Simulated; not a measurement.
# CdS: X-ray emission and the states behind it

CdS in the cubic space group F4̄3m; a = 5.833 Å. Calculated with the PBEsol functional (a plane-wave cutoff of 420 eV and 8 × 8 × 8 k-points); the density of states was taken on 14 × 14 × 14 k-points. Each emission line was made from the density of states around the emitting atom, broadened by 0.2 eV (Gaussian, full width), by the core hole's lifetime and by 0.05 eV more for each eV of depth, for the lifetime of the hole that is left in the band, without transition matrix elements; energies count from the valence-band top, not from the core level.

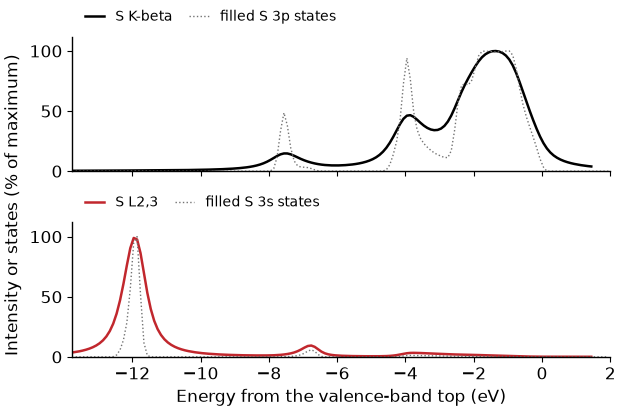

Maxima of at least 15 % of a line's height: S K-beta at −3.9 eV (47 %) and −1.4 eV (100 %); S L2,3 at −11.9 eV. Each line shows only some of the states around its own atom: S K-beta the p states of S; S L2,3 the s and d states of S (this run's projection holds S 3s alone).

The run (SCF, bands and DOS, PBEsol, CdS, 2 atoms, k-mesh 8×8×8, cutoff 420 eV, dense mesh 14×14×14) took 4.1 s on 4 threads of Arm Neoverse V2, shared host.
